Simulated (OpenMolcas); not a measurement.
Single-point calculation of AlH$_{3}$

The run: single-point calculation of AlH$_{3}$. Method and program: MC-PDFT (tPBE)/3-21G (OpenMolcas 26.06).

A bond length was changed on purpose from its optimised value.

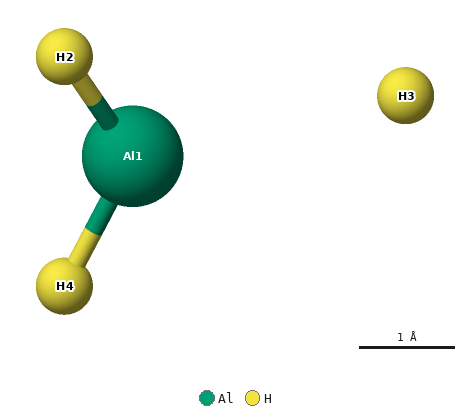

Figure 1. The input geometry (ball-and-stick view, seen at a tilt; atoms are numbered from 1 in the order of the input). Sticks mark near contacts. Bond lengths as drawn: Al–H 1.59 Å.

## The input
```
* AlH3 MC-PDFT

&GATEWAY
 BasLib = $CurrDir
 Coord = struct.xyz
 Basis = 3-21G
 Group = NoSym

&SEWARD

&RASSCF
 FileOrb = $CurrDir/step2.RasOrb
 Spin = 1
 Nactel = 6 0 0
 Inactive = 5
 Ras2 = 7
 OrbListing = Nothing

&MCPDFT
 KSDFT = T:PBE
```

## File struct.xyz
```
4

Al     1.368185     0.802391    -0.115299
H      1.987685     1.488091     1.173401
H     -1.340800    -0.832000     0.105100
H      2.103885     0.932891    -1.514099
```

Run on 1 thread of Arm Neoverse V1, 24 GiB of memory available, shared host.

Launched with:
```bash
export MOLCAS_MEM=1860
pymolcas step7.input > step7.log
```

## What the program printed
```
--- Start Module: gateway ---

                                              &GATEWAY

                       available to each process: 1.9 GB of memory, 1 thread

 Basis Set     1 Label: AL.3-21G
 Basis set is read from library:.
 basistype.tbl is not found

 Basis Set     2 Label: H.3-21G
 Basis set is read from library:.
 basistype.tbl is not found

++    Symmetry information:
      ---------------------

                    Character Table for C1

                             E
                    a        1  x, y, xy, Rz, z, xz, Ry, yz, Rx, I
--

++    Basis set information:
      ----------------------

      Basis set label: AL.3-21G.........

      Electronic valence basis set:
      ------------------
      Associated Effective Charge  13.000000 au
      Associated Actual Charge     13.000000 au
      Nuclear Model: Point charge

      Shell  nPrim  nBasis  Cartesian Spherical Contaminant
         s       9       4        X
         p       6       3        X

      Basis set label: H.3-21G.........

      Electronic valence basis set:
      ------------------
      Associated Effective Charge   1.000000 au
      Associated Actual Charge      1.000000 au
      Nuclear Model: Point charge

      Shell  nPrim  nBasis  Cartesian Spherical Contaminant
         s       3       2        X
--

++    Molecular structure info:
      -------------------------

                    ************************************************
                    **** Cartesian Coordinates / bohr, angstrom ****
                    ************************************************

     Center  Label                x              y              z                     x              y              z
        1      AL1              2.585495       1.516299      -0.217884              1.368185       0.802391      -0.115299
        2      H2               3.756180       2.812084       2.217407              1.987685       1.488091       1.173401
        3      H3              -2.533745      -1.572252       0.198610             -1.340800      -0.832000       0.105100
        4      H4               3.975766       1.762908      -2.861232              2.103885       0.932891      -1.514099

                    ***************************************
                    *    InterNuclear Distances / bohr    *
                    ***************************************

               1 AL1           2 H2            3 H3            4 H4
    1 AL1      0.000000
    2 H2       2.996698        0.000000
    3 H3       5.993266        7.928499        0.000000
    4 H4       2.996826        5.190526        7.928409        0.000000

                    *******************************************
                    *    InterNuclear Distances / angstrom    *
                    *******************************************

               1 AL1           2 H2            3 H3            4 H4
    1 AL1      0.000000
    2 H2       1.585784        0.000000
    3 H3       3.171500        4.195581        0.000000
    4 H4       1.585852        2.746708        4.195533        0.000000

                    **************************************
                    *    Valence Bond Angles / degree    *
                    **************************************
                          Atom centers                 Phi
                      2 H2       1 AL1      4 H4       120.00
--

            Nuclear Potential Energy             11.29004682 au

--- Stop Module: gateway /rc=_RC_ALL_IS_WELL_ ---

--- Start Module: seward ---

                                              &SEWARD

                       available to each process: 1.9 GB of memory, 1 thread

               SEWARD will generate:
                  Multipole Moment integrals up to order  2
                  Kinetic Energy integrals
                  Nuclear Attraction integrals (point charge)
                  One-Electron Hamiltonian integrals
                  Velocity integrals
                  Orbital angular momentum around (  2.4996   1.4644  -0.2109 )
                  Velocity quadrupole around (  2.4996   1.4644  -0.2109 )
                  Two-Electron Repulsion integrals

                   Integrals are discarded if absolute value <: 1.00E-14
                   Integral cutoff threshold is set to       <: 1.00E-16

            Nuclear Potential Energy             11.29004682 au

      Basis set specifications :
      Symmetry species         a
      Basis functions           19

--- Stop Module: seward /rc=_RC_ALL_IS_WELL_ ---

--- Start Module: rasscf ---

                                              &RASSCF

                       available to each process: 1.9 GB of memory, 1 thread

      Header of the ONEINT file:
      --------------------------

      OrdInt status: non-squared

      Cartesian coordinates in angstrom:
      -----------------------------------------------------
      No.  Label        X            Y            Z
      -----------------------------------------------------
       1   AL1        1.36818500   0.80239100  -0.11529900
       2   H2         1.98768500   1.48809100   1.17340100
       3   H3        -1.34080000  -0.83200000   0.10510000
       4   H4         2.10388500   0.93289100  -1.51409900
      -----------------------------------------------------
      Nuclear repulsion energy =   11.29004682

++    Wave function specifications:
      -----------------------------

      Number of closed shell electrons          10
      Number of electrons in active shells       6
      Max number of holes in RAS1 space          0
      Max nr of electrons in RAS3 space          0
      Number of inactive orbitals                5
      Number of active orbitals                  7
      Number of secondary orbitals               7
      Spin quantum number                      0.0
      State symmetry                             1
--

++    Orbital specifications:
      -----------------------

      Symmetry species                           1
                                                 a
      Frozen orbitals                            0
      Inactive orbitals                          5
      Active orbitals                            7
      RAS1 orbitals                              0
      RAS2 orbitals                              7
      RAS3 orbitals                              0
      Secondary orbitals                         7
      Deleted orbitals                           0
      Number of basis functions                 19
--

++    CI expansion specifications:
      ----------------------------

      Number of CSFs                           490
      Number of spin combinations              630
      Number of determinants                  1225
      Number of root(s) required                 1
      Root chosen for geometry opt.              1
      CI root used                               1

      highest root included in the CI            1
      max. size of the explicit Hamiltonian    200
--

++    Optimization specifications:
      ----------------------------

      RASSCF algorithm: Conventional
      Maximum number of macro iterations       200
      Maximum number of SX iterations          100
      Threshold for RASSCF energy            1.000E-08
      Threshold for max MO rotation          1.000E-01
      Threshold for max BLB element          1.000E-04
      Level shift parameter                  5.000E-01
      Make Quasi-Newton update
--

      The MO-coefficients are taken from the file:
      step2.RasOrb
      Title: RASSCF average (pseudo-natural) orbitals

      Total molecular charge    0.00

      ************************************************************************************************************************
      *                                            Wave function control section                                             *
      ************************************************************************************************************************

                                         RASSCF iterations: Energy and convergence statistics
                                         ----------------------------------------------------

          iter iter root      energy       change     param      element    value   shift minimum  type update hh:mm:ss
 Nr of preliminary CI iterations:   4
        1   1    4    1  -242.23322586    0.00E+00  -1.95E-04    6  18 1 -7.77E-05   0.08   0.00    SX    NO    0:00:00
        2   1    3    1  -242.23322588   -1.80E-08* -6.35E-05    6  18 1 -1.57E-05   0.08   0.00    SX    NO    0:00:00
        3   1    3    1  -242.23322588   -1.33E-09  -3.36E-05    7  15 1 -4.58E-06   0.08   0.00    SX    NO    0:00:00
        4   5    4    1  -242.23322648   -6.01E-07*  1.60E-04    6  18 1  6.06E-05   0.08   0.00    SX    NO    0:00:00
        5   1    3    1  -242.23322649   -1.14E-08* -6.84E-05    6  18 1  1.24E-05   0.08   1.24    QN   YES    0:00:00
        6   3    3    1  -242.23322650   -3.12E-09  -1.68E-04    7  17 1  1.21E-05   0.08   1.09    QN   YES    0:00:00
      Convergence after  6 iterations
        7   1    3    1  -242.23322649    3.13E-09  -1.68E-04    6  18 1 -3.39E-05   0.08   1.09    QN   YES    0:00:00

      ************************************************************************************************************************
                                                      Wave function printout:
                       occupation of active orbitals, and spin coupling of open shells (u,d: Spin up or down)
      ************************************************************************************************************************

      Note: transformation to natural orbitals
      has been made, which may change the order of the CSFs.

      printout of CI-coefficients larger than  0.05 for root  1
      energy=    -242.233226
      conf/sym  1111111     Coeff  Weight
             1  2220000   0.88114 0.77640
            14  2202000  -0.43713 0.19108
            53  2020002  -0.06265 0.00392
            62  ud200ud   0.07573 0.00573

      Natural orbitals and occupation numbers for root  1
      sym 1:   1.973478   1.966472   1.601283   0.399847   0.010004   0.019904   0.029013

      ************************************************************************************************************************
      *                                                    Final results                                                     *
      ************************************************************************************************************************

++    Final optimization conditions:
      ------------------------------

      Average CI energy                            -242.23322649
      RASSCF energy for state  1                   -242.23322649
      Super-CI energy                                -0.00000000
      RASSCF energy change                            0.00000000
      Max change in MO coefficients               3.270E-04
      Max non-diagonal density matrix element    -1.679E-04
      Maximum BLB matrix element                 -3.393E-05
      (orbital pair   6,  18 in symmetry   1)
      Norm of electronic gradient            5.724E-05
--

      Final state energy(ies):
      ------------------------

::    RASSCF root number  1 Total energy:   -242.23322649
      Von Neumann Entropy (Root   1) =  0.95714

      Mulliken population analysis for root number:  1
      -----------------------------------------------

++    Molecular charges:
      ------------------

      Mulliken charges per centre
      ---------------------------

                AL1     H2      H3      H4
      Total   12.5726  1.2013  1.0248  1.2013

      N-E      0.4274 -0.2013 -0.0248 -0.2013

      Total electronic charge=   16.000000

      Total            charge=   -0.000000
--

      Expectation values of various properties for root number:  1
      -----------------------------------------------------------

++    Molecular properties:
      ---------------------

      Charge (e):
                      =   -0.0000
      Dipole Moment (debye):
      Origin of the operator (angstrom)=    1.3227    0.7749   -0.1116
                   X=  4.1928E-01               Y=  2.5394E-01               Z= -3.4161E-02           Total=  4.9137E-01
      Quadrupole Moment (debye*angstrom):
      Origin of the operator (angstrom)=    1.3227    0.7749   -0.1116
                  XX= -1.8503E+01              XY= -3.1228E+00              XZ=  7.0022E-01              YY= -1.5401E+01
                  YZ= -1.0392E+00              ZZ= -1.9532E+01
      In traceless form (debye*angstrom)
                  XX= -1.0363E+00              XY= -4.6841E+00              XZ=  1.0503E+00              YY=  3.6168E+00
                  YZ= -1.5587E+00              ZZ= -2.5805E+00
--

      Average orbitals are written to the RASORB file
      Natural orbitals for root   1 are written to the RASORB.1 file
      Spin density orbitals for root   1 are written to the SPDORB.1 file

--- Stop Module: rasscf /rc=_RC_ALL_IS_WELL_ ---

--- Start Module: mcpdft ---

                                              &MCPDFT

                       available to each process: 1.9 GB of memory, 1 thread

 ###############################################################################
 ###    WARNING: Deprecation warning: KSDF should be replaced                ###
 ###    with FUNC keyword                                                    ###
 ###############################################################################

++    Wave function specifications:
      -----------------------------

      Number of closed shell electrons          10
      Number of electrons in active shells       6
      Max number of holes in RAS1 space          0
      Max nr of electrons in RAS3 space          0
      Number of inactive orbitals                5
      Number of active orbitals                  7
      Number of secondary orbitals               7
      Spin quantum number                      0.0
      State symmetry                             1
      Number of CSFs                           490
      Number of RASSCF root(s) available         1
--

++    Orbital specifications:
      -----------------------

      Symmetry species                           1
                                                 a
      Frozen orbitals                            0
      Inactive orbitals                          5
      Active orbitals                            7
      RAS1 orbitals                              0
      RAS2 orbitals                              7
      RAS3 orbitals                              0
      Secondary orbitals                         7
      Deleted orbitals                           0
      Number of basis functions                 19
--

++    MCPDFT specifications:
      ----------------------

      Cholesky decomposition                     Off
      Type of calculation                        MC-PDFT
      On-Top Functional                          T:PBE
      Exchange scaling factor                    1.00
      Correlation scaling factor                 1.00
      Wave function energy weight                0.00
--

      Numerical integration parameters
      --------------------------------
      Radial quadrature type:                         MHL
      Size of radial grid:                            75
      Lebedev angular grid:                           29
      Angular grid pruned with the crowding factor:  3.00E+00
                                 and fading factor:  6.00E+00
      Screening threshold for integral computation:   1.00E-11
      Radial quadrature accuracy:                     1.00E-25
      Maximum batch size:                             128
      AO values are stored on disk

++    DFT functional specifications:
      ------------------------------
      Using Libxc version: 6.2.2
      Please cite the following reference:
      S. Lehtola, C. Steigemann, M. J.T. Oliveira, and M. A.L. Marques.,  SoftwareX 7, 1–5 (2018) doi:10.1016/j.softx.2017.11.002

      * Perdew, Burke & Ernzerhof
        - J. P. Perdew, K. Burke, and M. Ernzerhof.,  Phys. Rev. Lett. 77, 3865 (1996) doi:10.1103/PhysRevLett.77.3865
        - J. P. Perdew, K. Burke, and M. Ernzerhof.,  Phys. Rev. Lett. 78, 1396 (1997) doi:10.1103/PhysRevLett.78.1396
      * Perdew, Burke & Ernzerhof
        - J. P. Perdew, K. Burke, and M. Ernzerhof.,  Phys. Rev. Lett. 77, 3865 (1996) doi:10.1103/PhysRevLett.77.3865
        - J. P. Perdew, K. Burke, and M. Ernzerhof.,  Phys. Rev. Lett. 78, 1396 (1997) doi:10.1103/PhysRevLett.78.1396
--
   File JOBOLD not found -- use JOBIPH.
      The MO-coefficients are taken from the file:
      JOBIPH
 Reference MC-SCF energies taken from JOBIPH

++    MC-PDFT RESULTS, STATE 0001
      ---------------------------

      MCSCF reference energy                                             -242.23322649

      Integrated total density:                                                 16.000
      Integrated alpha density before functional transformation:                 8.000
      Integrated  beta density before functional transformation:                 8.000
      Integrated alpha density  after functional transformation:                 9.449
      Integrated  beta density  after functional transformation:                 6.551
      Integrated alpha tau     before functional transformation:                 0.000
      Integrated  beta tau     before functional transformation:                 0.000
      Integrated alpha tau      after functional transformation:                 0.000
      Integrated  beta tau      after functional transformation:                 0.000
      NOTE:
      Densities after transformation are intermediate quantities
      and should not be interpreted as real spin densities

      Exchange energy scaling factor                                          1.000000
      Correlation energy scaling factor                                       1.000000

      Integrated alpha exchange energy                                      -10.005568
      Integrated beta  exchange energy                                       -8.985096
      Integrated  correlation   energy                                       -0.505648

      Nuclear Repulsion energy                                             11.29004682
      CASSCF contribution energy                                         -223.07185363
      On-top energy                                                       -19.49631291

      Total MCPDFT energy for state   1                                  -242.56816654
--

::    MCPDFT root number  1 Total energy:   -242.56816654

--- Stop Module: mcpdft /rc=_RC_ALL_IS_WELL_ ---

.##################.
.# Happy landing! #.
.##################.

    Timing: Wall=2.16 User=1.54 System=0.43
```

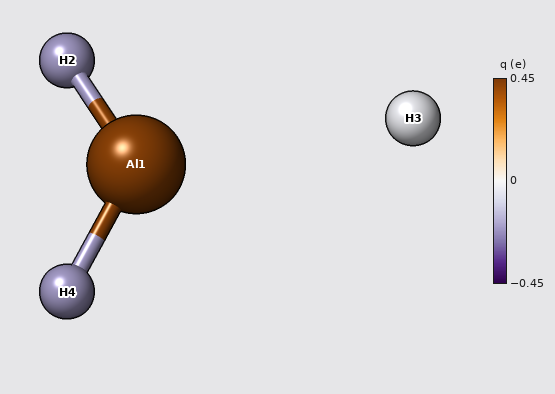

Figure 2. Mulliken charges, as the colour of each atom (ball-and-stick view, seen at a tilt; atoms are numbered from 1 in the order of the input). By element: Al +0.43 and H −0.20 to −0.02 e.

## Results in brief

```json
{"quantity": "outcome", "value": "converged"}
{"quantity": "total energy", "value": "−242.568167 hartree"}
{"quantity": "basis functions", "value": "19"}
{"quantity": "dipole moment", "value": "0.49 debye"}
{"quantity": "wall time", "value": "2.4 s"}
{"quantity": "peak memory", "value": "0.37 GiB"}
```
